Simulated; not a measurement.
**LiGe (quartet): wB97M-V, B2PLYP over vertical spin and charge gaps, def2-QZVPP**

Aim: run LiGe (quartet) with these functionals over vertical spin and charge gaps, and hold them against the top wave-function level at the same points.

Computed with an electronic-structure code, Gaussian basis. Level: def2-QZVPP, all electrons in the functionals, frozen cores in the correlation of double hybrids and RPA.

To be run: wB97M-V, B2PLYP, at charge 0, quartet; charge 0, doublet; charge 0, sextet; charge 1, triplet; charge 1, quintet.

10 further runs of the same task are left out: 10 set aside as unsound or not needed.

## 1. The system

The geometry is a PBE0/def2-TZVP stationary point (not a proven minimum). No spin-orbit coupling is included. The filled d shell of Ge may be among the frozen orbitals whatever the setting's name suggests; the logs give the count.

2 atoms, charge 0, spin multiplicity 4.

Atoms are counted from 1 here; the program's logs count them from 0.

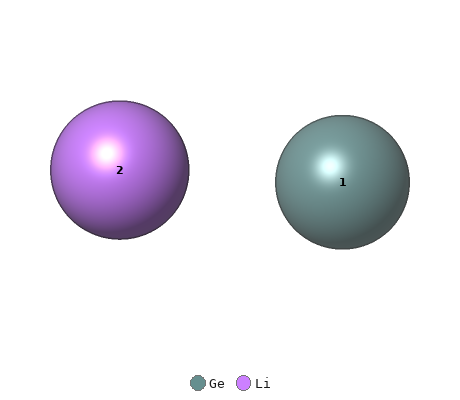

The structure; germanium teal, lithium purple; atoms are numbered from 1 in the order of the file.

No dispersion term is added; wB97M-V holds VV10 nonlocal correlation.

The geometry shown and the zero of energy belong to the point charge 0, quartet. The yardstick, RCCSD(T), and other wave-function levels (R restricted, U unrestricted, valence and pair active spaces) come from earlier runs.

## 2. wB97M-V, charge 0, quartet

File in.yaml:

```yaml
crystal:
  periodic: [false, false, false]
  atoms:
    - {symbol: Ge, position_ang: [0.000000, 0.000000, 0.000000]}
    - {symbol: Li, position_ang: [0.000000, 0.000000, 2.394400]}
basis:
  gaussian: {orbitals: "def2-QZVPP.json"}
magnetization: {spin_polarized: true, initial_magnetization: 3}
hamiltonian: {xc: {name: wB97M-V}}
output: {orbitals: {seedname: orbitals}}
```

The run is started by

```sh
> dft run in.yaml --threads 1 --pin off --events-out ev --progress --plain --max-ram 2393MiB
```

The log of the run, shortened:

```text
Functional definition: wB97M-V
  name "wB97M-V"
  cite "Mardirossian & Head-Gordon, J. Chem. Phys. 144, 214110 (2016) doi:10.1063/1.4952647"
  cite "Becke, J. Chem. Phys. 107, 8554 (1997) doi:10.1063/1.475007"
  cite "Vydrov & Van Voorhis, J. Chem. Phys. 133, 244103 (2010) doi:10.1063/1.3521275"
  # Of w^i u^j: cxij and so on, Table III.
[...]
  gx(w, u) = 1 - cx + cx01*u + cx10*w
  gss(w, u) = css00 + css04*u^4 + css10*w + css20*w^2 + css43*w^4*u^3
  gos(w, u) = cos00 + cos10*w + (cos20 + cos21*u)*w^2 + (cos60 + cos61*u)*w^6
[...]
      + integral(e_c_pw_mod_opposite_spin*gos(b97_w_opposite, b97_u_opposite)) + vv10(b, c)
703 factors; their error is unknown
182 factors; integrals over basis functions are off by at most 8.3e-5 eV
[...]
mean field -56718.98927913 eV, -2084.3844104964 hartree, gradient 5.5e-5 eV, S^2 3.751863; 0 other end points of the search recorded, 0 dependent functions left out
reference -56718.98932767 eV, -2084.3844122801 hartree; 19, 16 occupied and 105, 108 virtual orbitals, 703 factors
Total energy: -56718.98932767 eV, -2084.3844122801 hartree
```

It took 16 s on 1 thread of Arm Neoverse V1, shared host; peak memory 0.34 GiB.

From the report: ⟨S²⟩ of the determinant 3.752 (pure quartet: 3.75).

## 3. wB97M-V, charge 0, doublet

in.yaml, as its differences from that of step 2:

```diff
@@ -7,3 +7,3 @@
   gaussian: {orbitals: "def2-QZVPP.json"}
-magnetization: {spin_polarized: true, initial_magnetization: 3}
+magnetization: {spin_polarized: true, initial_magnetization: 1}
 hamiltonian: {xc: {name: wB97M-V}}
```

The command is unchanged.

The log of the run, shortened:

```text
Functional definition: wB97M-V
  name "wB97M-V"
  cite "Mardirossian & Head-Gordon, J. Chem. Phys. 144, 214110 (2016) doi:10.1063/1.4952647"
  cite "Becke, J. Chem. Phys. 107, 8554 (1997) doi:10.1063/1.475007"
  cite "Vydrov & Van Voorhis, J. Chem. Phys. 133, 244103 (2010) doi:10.1063/1.3521275"
  # Of w^i u^j: cxij and so on, Table III.
[...]
  gx(w, u) = 1 - cx + cx01*u + cx10*w
  gss(w, u) = css00 + css04*u^4 + css10*w + css20*w^2 + css43*w^4*u^3
  gos(w, u) = cos00 + cos10*w + (cos20 + cos21*u)*w^2 + (cos60 + cos61*u)*w^6
[...]
      + integral(e_c_pw_mod_opposite_spin*gos(b97_w_opposite, b97_u_opposite)) + vv10(b, c)
703 factors; their error is unknown
182 factors; integrals over basis functions are off by at most 8.3e-5 eV
[...]
mean field -56718.68750133 eV, -2084.3733203666 hartree, gradient 2.1e-5 eV, S^2 1.446898; 9 other end points of the search recorded, 0 dependent functions left out
reference -56718.68754724 eV, -2084.3733220539 hartree; 18, 17 occupied and 106, 107 virtual orbitals, 703 factors
Total energy: -56718.68754724 eV, -2084.3733220539 hartree
```

It took 80 s on 1 thread of Arm Neoverse V1, shared host; peak memory 0.44 GiB.

From the report: ⟨S²⟩ of the determinant 1.447 (pure doublet: 0.75). The determinant is far from a pure spin state, so its energy mixes those of several spin states (harmless only where they are near-degenerate, as at dissociation).

From charge 0, quartet: +0.302 eV.

## 4. wB97M-V, charge 0, sextet

in.yaml, as its differences from that of step 3:

```diff
@@ -7,3 +7,3 @@
   gaussian: {orbitals: "def2-QZVPP.json"}
-magnetization: {spin_polarized: true, initial_magnetization: 1}
+magnetization: {spin_polarized: true, initial_magnetization: 5}
 hamiltonian: {xc: {name: wB97M-V}}
```

Launched as before.

The log of the run, shortened:

```text
Functional definition: wB97M-V
  name "wB97M-V"
  cite "Mardirossian & Head-Gordon, J. Chem. Phys. 144, 214110 (2016) doi:10.1063/1.4952647"
  cite "Becke, J. Chem. Phys. 107, 8554 (1997) doi:10.1063/1.475007"
  cite "Vydrov & Van Voorhis, J. Chem. Phys. 133, 244103 (2010) doi:10.1063/1.3521275"
  # Of w^i u^j: cxij and so on, Table III.
[...]
  gx(w, u) = 1 - cx + cx01*u + cx10*w
  gss(w, u) = css00 + css04*u^4 + css10*w + css20*w^2 + css43*w^4*u^3
  gos(w, u) = cos00 + cos10*w + (cos20 + cos21*u)*w^2 + (cos60 + cos61*u)*w^6
[...]
      + integral(e_c_pw_mod_opposite_spin*gos(b97_w_opposite, b97_u_opposite)) + vv10(b, c)
703 factors; their error is unknown
182 factors; integrals over basis functions are off by at most 8.3e-5 eV
[...]
mean field -56711.39351633 eV, -2084.1052713620 hartree, gradient 6.6e-5 eV, S^2 8.751264; 0 other end points of the search recorded, 0 dependent functions left out
reference -56711.39354979 eV, -2084.1052725914 hartree; 20, 15 occupied and 104, 109 virtual orbitals, 703 factors
Total energy: -56711.39354979 eV, -2084.1052725914 hartree
```

Run time: 15 s. Hardware: 1 thread of Arm Neoverse V1, shared host; peak memory 0.34 GiB.

From the report: ⟨S²⟩ of the determinant 8.751 (pure sextet: 8.75).

From charge 0, quartet: +7.596 eV.

## 5. wB97M-V, charge 1, triplet

in.yaml, as its differences from that of step 4:

```diff
@@ -7,3 +7,4 @@
   gaussian: {orbitals: "def2-QZVPP.json"}
-magnetization: {spin_polarized: true, initial_magnetization: 5}
+total_charge: 1
+magnetization: {spin_polarized: true, initial_magnetization: 2}
 hamiltonian: {xc: {name: wB97M-V}}
```

Launched as before.

The log of the run, shortened:

```text
Functional definition: wB97M-V
  name "wB97M-V"
  cite "Mardirossian & Head-Gordon, J. Chem. Phys. 144, 214110 (2016) doi:10.1063/1.4952647"
  cite "Becke, J. Chem. Phys. 107, 8554 (1997) doi:10.1063/1.475007"
  cite "Vydrov & Van Voorhis, J. Chem. Phys. 133, 244103 (2010) doi:10.1063/1.3521275"
  # Of w^i u^j: cxij and so on, Table III.
[...]
  gx(w, u) = 1 - cx + cx01*u + cx10*w
  gss(w, u) = css00 + css04*u^4 + css10*w + css20*w^2 + css43*w^4*u^3
  gos(w, u) = cos00 + cos10*w + (cos20 + cos21*u)*w^2 + (cos60 + cos61*u)*w^6
[...]
      + integral(e_c_pw_mod_opposite_spin*gos(b97_w_opposite, b97_u_opposite)) + vv10(b, c)
703 factors; their error is unknown
182 factors; integrals over basis functions are off by at most 8.3e-5 eV
[...]
mean field -56712.52768479 eV, -2084.1469512841 hartree, gradient 4.7e-5 eV, S^2 2.002448; 1 other end points of the search recorded, 0 dependent functions left out
reference -56712.52772240 eV, -2084.1469526664 hartree; 18, 16 occupied and 106, 108 virtual orbitals, 703 factors
Total energy: -56712.52772240 eV, -2084.1469526664 hartree
```

Wall time 23 s (1 thread of Arm Neoverse V1, shared host); peak memory 0.34 GiB.

From the report: ⟨S²⟩ of the determinant 2.002 (pure triplet: 2.00).

From charge 0, quartet: +6.462 eV.

## 6. wB97M-V, charge 1, quintet

in.yaml, as its differences from that of step 5:

```diff
@@ -8,3 +8,3 @@
 total_charge: 1
-magnetization: {spin_polarized: true, initial_magnetization: 2}
+magnetization: {spin_polarized: true, initial_magnetization: 4}
 hamiltonian: {xc: {name: wB97M-V}}
```

The command is unchanged.

The log of the run, shortened:

```text
Functional definition: wB97M-V
  name "wB97M-V"
  cite "Mardirossian & Head-Gordon, J. Chem. Phys. 144, 214110 (2016) doi:10.1063/1.4952647"
  cite "Becke, J. Chem. Phys. 107, 8554 (1997) doi:10.1063/1.475007"
  cite "Vydrov & Van Voorhis, J. Chem. Phys. 133, 244103 (2010) doi:10.1063/1.3521275"
  # Of w^i u^j: cxij and so on, Table III.
[...]
  gx(w, u) = 1 - cx + cx01*u + cx10*w
  gss(w, u) = css00 + css04*u^4 + css10*w + css20*w^2 + css43*w^4*u^3
  gos(w, u) = cos00 + cos10*w + (cos20 + cos21*u)*w^2 + (cos60 + cos61*u)*w^6
[...]
      + integral(e_c_pw_mod_opposite_spin*gos(b97_w_opposite, b97_u_opposite)) + vv10(b, c)
703 factors; their error is unknown
182 factors; integrals over basis functions are off by at most 8.3e-5 eV
[...]
mean field -56706.95631801 eV, -2083.9422073312 hartree, gradient 5.8e-5 eV, S^2 6.001222; 0 other end points of the search recorded, 0 dependent functions left out
reference -56706.95635228 eV, -2083.9422085909 hartree; 19, 15 occupied and 105, 109 virtual orbitals, 703 factors
Total energy: -56706.95635228 eV, -2083.9422085909 hartree
```

It took 16 s on 1 thread of Arm Neoverse V1, shared host; peak memory 0.34 GiB.

From the report: ⟨S²⟩ of the determinant 6.001 (pure quintet: 6.00).

From charge 0, quartet: +12.033 eV.

## 7. B2PLYP, charge 0, quartet

File in.yaml:

```yaml
crystal:
  periodic: [false, false, false]
  atoms:
    - {symbol: Ge, position_ang: [0.000000, 0.000000, 0.000000]}
    - {symbol: Li, position_ang: [0.000000, 0.000000, 2.394400]}
basis:
  gaussian: {orbitals: "def2-QZVPP.json"}
magnetization: {spin_polarized: true, initial_magnetization: 3}
hamiltonian: {xc: {name: B2PLYP}}
correlation: {electrons: outside_noble_gas}
```

Launched as before.

The log of the run, shortened:

```text
Functional definition: B2PLYP
  name "B2PLYP"
  cite "Grimme, J. Chem. Phys. 124, 034108 (2006) doi:10.1063/1.2148954"
  cite "Becke, Phys. Rev. A 38, 3098 (1988) doi:10.1103/PhysRevA.38.3098"
  cite "Lee, Yang & Parr, Phys. Rev. B 37, 785 (1988) doi:10.1103/PhysRevB.37.785"
[...]
808 factors; integrals over basis functions are off by at most 1.3e-3 eV
[...]
mean field -56710.06862394 eV, -2084.0565824648 hartree, gradient 3.0e-6 eV, S^2 3.751276; 0 other end points of the search recorded, 0 dependent functions left out
15 core orbitals not correlated: weight in the atoms' cores, before any rotation towards them, 1.000 or more for the frozen orbitals, at most 0.000 for the correlated occupied ones
reference -56710.06874954 eV, -2084.0565870804 hartree; 4, 1 occupied and 105, 108 virtual orbitals, 808 factors
second order -2.44514881 eV of doubles, -0.00000000 eV of singles
Total energy: -56710.72893972 eV, -2084.0808486220 hartree
```

Wall time 7 s (1 thread of Arm Neoverse V1, shared host).

From the report: ⟨S²⟩ of the determinant 3.751 (pure quartet: 3.75).

## 8. B2PLYP, charge 0, doublet

in.yaml, as its differences from that of step 7:

```diff
@@ -7,3 +7,3 @@
   gaussian: {orbitals: "def2-QZVPP.json"}
-magnetization: {spin_polarized: true, initial_magnetization: 3}
+magnetization: {spin_polarized: true, initial_magnetization: 1}
 hamiltonian: {xc: {name: B2PLYP}}
```

Same command.

The log of the run, shortened:

```text
Functional definition: B2PLYP
  name "B2PLYP"
  cite "Grimme, J. Chem. Phys. 124, 034108 (2006) doi:10.1063/1.2148954"
  cite "Becke, Phys. Rev. A 38, 3098 (1988) doi:10.1103/PhysRevA.38.3098"
  cite "Lee, Yang & Parr, Phys. Rev. B 37, 785 (1988) doi:10.1103/PhysRevB.37.785"
[...]
808 factors; integrals over basis functions are off by at most 1.3e-3 eV
[...]
mean field -56709.80858222 eV, -2084.0470261076 hartree, gradient 2.4e-6 eV, S^2 1.605720; 8 other end points of the search recorded, 0 dependent functions left out
15 core orbitals not correlated: weight in the atoms' cores, before any rotation towards them, 1.000 or more for the frozen orbitals, at most 0.000 for the correlated occupied ones
reference -56709.80870362 eV, -2084.0470305691 hartree; 3, 2 occupied and 106, 107 virtual orbitals, 808 factors
second order -2.38372962 eV of doubles, -0.00000000 eV of singles
Total energy: -56710.45231062 eV, -2084.0706826900 hartree
```

Wall time 26 s (1 thread of Arm Neoverse V1, shared host); peak memory 0.27 GiB.

From the report: ⟨S²⟩ of the determinant 1.606 (pure doublet: 0.75). The determinant is far from a pure spin state, so its energy mixes those of several spin states (harmless only where they are near-degenerate, as at dissociation).

From charge 0, quartet: +0.277 eV.

## 9. B2PLYP, charge 0, sextet

in.yaml, as its differences from that of step 8:

```diff
@@ -7,3 +7,3 @@
   gaussian: {orbitals: "def2-QZVPP.json"}
-magnetization: {spin_polarized: true, initial_magnetization: 1}
+magnetization: {spin_polarized: true, initial_magnetization: 5}
 hamiltonian: {xc: {name: B2PLYP}}
```

Launched as before.

The log of the run, shortened:

```text
Functional definition: B2PLYP
  name "B2PLYP"
  cite "Grimme, J. Chem. Phys. 124, 034108 (2006) doi:10.1063/1.2148954"
  cite "Becke, Phys. Rev. A 38, 3098 (1988) doi:10.1103/PhysRevA.38.3098"
  cite "Lee, Yang & Parr, Phys. Rev. B 37, 785 (1988) doi:10.1103/PhysRevB.37.785"
[...]
808 factors; integrals over basis functions are off by at most 1.3e-3 eV
[...]
mean field -56703.06773804 eV, -2083.7993046532 hartree, gradient 5.8e-6 eV, S^2 8.751282; 2 other end points of the search recorded, 0 dependent functions left out
15 core orbitals not correlated: weight in the atoms' cores, before any rotation towards them, 1.000 or more for the frozen orbitals, at most 0.000 for the correlated occupied ones
reference -56703.06787821 eV, -2083.7993098044 hartree; 5, 0 occupied and 104, 109 virtual orbitals, 808 factors
second order -0.74868522 eV of doubles, -0.00000000 eV of singles
Total energy: -56703.27002322 eV, -2083.8067384965 hartree
```

Run time: 8.5 s. Hardware: 1 thread of Arm Neoverse V1, shared host; peak memory 0.25 GiB.

From the report: ⟨S²⟩ of the determinant 8.751 (pure sextet: 8.75).

From charge 0, quartet: +7.459 eV.

## 10. B2PLYP, charge 1, triplet

in.yaml, as its differences from that of step 9:

```diff
@@ -7,3 +7,4 @@
   gaussian: {orbitals: "def2-QZVPP.json"}
-magnetization: {spin_polarized: true, initial_magnetization: 5}
+total_charge: 1
+magnetization: {spin_polarized: true, initial_magnetization: 2}
 hamiltonian: {xc: {name: B2PLYP}}
```

The command is unchanged.

The log of the run, shortened:

```text
Functional definition: B2PLYP
  name "B2PLYP"
  cite "Grimme, J. Chem. Phys. 124, 034108 (2006) doi:10.1063/1.2148954"
  cite "Becke, Phys. Rev. A 38, 3098 (1988) doi:10.1103/PhysRevA.38.3098"
  cite "Lee, Yang & Parr, Phys. Rev. B 37, 785 (1988) doi:10.1103/PhysRevB.37.785"
[...]
808 factors; integrals over basis functions are off by at most 1.3e-3 eV
[...]
mean field -56703.77039804 eV, -2083.8251269320 hartree, gradient 9.5e-6 eV, S^2 2.004966; 2 other end points of the search recorded, 0 dependent functions left out
15 core orbitals not correlated: weight in the atoms' cores, before any rotation towards them, 1.000 or more for the frozen orbitals, at most 0.000 for the correlated occupied ones
reference -56703.77051554 eV, -2083.8251312501 hartree; 3, 1 occupied and 106, 108 virtual orbitals, 808 factors
second order -1.82209081 eV of doubles, -0.00000000 eV of singles
Total energy: -56704.26248006 eV, -2083.8432106126 hartree
```

Wall time 8 s (1 thread of Arm Neoverse V1, shared host).

From the report: ⟨S²⟩ of the determinant 2.005 (pure triplet: 2.00).

From charge 0, quartet: +6.466 eV.

## 11. B2PLYP, charge 1, quintet

in.yaml, as its differences from that of step 10:

```diff
@@ -8,3 +8,3 @@
 total_charge: 1
-magnetization: {spin_polarized: true, initial_magnetization: 2}
+magnetization: {spin_polarized: true, initial_magnetization: 4}
 hamiltonian: {xc: {name: B2PLYP}}
```

Same command.

The log of the run, shortened:

```text
Functional definition: B2PLYP
  name "B2PLYP"
  cite "Grimme, J. Chem. Phys. 124, 034108 (2006) doi:10.1063/1.2148954"
  cite "Becke, Phys. Rev. A 38, 3098 (1988) doi:10.1103/PhysRevA.38.3098"
  cite "Lee, Yang & Parr, Phys. Rev. B 37, 785 (1988) doi:10.1103/PhysRevB.37.785"
[...]
808 factors; integrals over basis functions are off by at most 1.3e-3 eV
[...]
mean field -56698.62739326 eV, -2083.6361249924 hartree, gradient 1.8e-6 eV, S^2 6.001235; 0 other end points of the search recorded, 0 dependent functions left out
15 core orbitals not correlated: weight in the atoms' cores, before any rotation towards them, 1.000 or more for the frozen orbitals, at most 0.000 for the correlated occupied ones
reference -56698.62752459 eV, -2083.6361298186 hartree; 4, 0 occupied and 105, 109 virtual orbitals, 808 factors
second order -0.65202191 eV of doubles, -0.00000000 eV of singles
Total energy: -56698.80357051 eV, -2083.6425993867 hartree
```

It took 7 s on 1 thread of Arm Neoverse V1, shared host.

From the report: ⟨S²⟩ of the determinant 6.001 (pure quintet: 6.00).

From charge 0, quartet: +11.925 eV.

## 12. The comparison

No level is safe as a reference over these points; RCCSD(T) serves as a yardstick only. It comes from earlier runs at the same points. Energies in eV, counted from charge 0, quartet; blanks weren't run or aren't comparable.

```
   level  quartet to doublet  quartet to sextet  ionisation to the triplet cation  ionisation to the quintet cation
RCCSD(T)               0.568              6.874                             6.577                            11.339
 wB97M-V               0.302              7.596                             6.462                            12.033
  B2PLYP               0.277              7.459                             6.466                            11.925
```

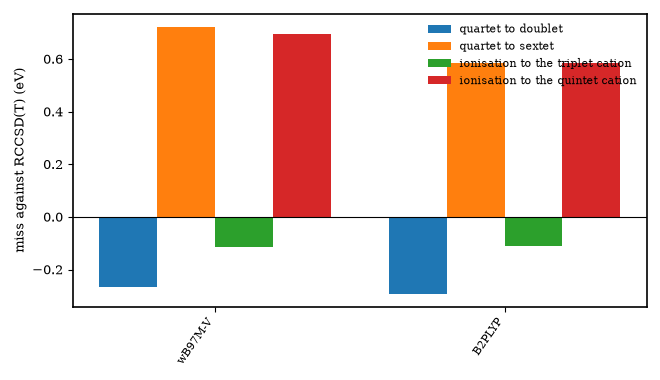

Misses of the gaps against RCCSD(T).

Largest miss and mean time a point (RCCSD(T) took 27 s a point; shared hosts):

```
  level  largest miss (eV)                             where  time a point
wB97M-V             +0.722                 quartet to sextet          30 s
 B2PLYP             +0.586  ionisation to the quintet cation          11 s
```

## 13. Results

| quantity | value |
| --- | --- |
| quartet to doublet, RCCSD(T) | 0.568 eV |
| quartet to sextet, RCCSD(T) | 6.874 eV |
| ionisation to the triplet cation, RCCSD(T) | 6.577 eV |
| ionisation to the quintet cation, RCCSD(T) | 11.339 eV |
| largest miss, wB97M-V | +0.722 eV (quartet to sextet) |
| largest miss, B2PLYP | +0.586 eV (ionisation to the quintet cation) |

What this shows: Of the functionals, B2PLYP keep the smallest largest miss at the points compared (at most 0.586 eV) and wB97M-V strays most (0.722 eV, at quartet to sextet). wB97M-V, B2PLYP clearly break the spin symmetry at some points (⟨S²⟩ up to 0.86 above the pure value), so energy there is bought with a mixed spin. Functionals and the yardstick converge differently with the basis, so part of each miss in def2-QZVPP is the basis. The yardstick itself may be off where one determinant is a poor start.
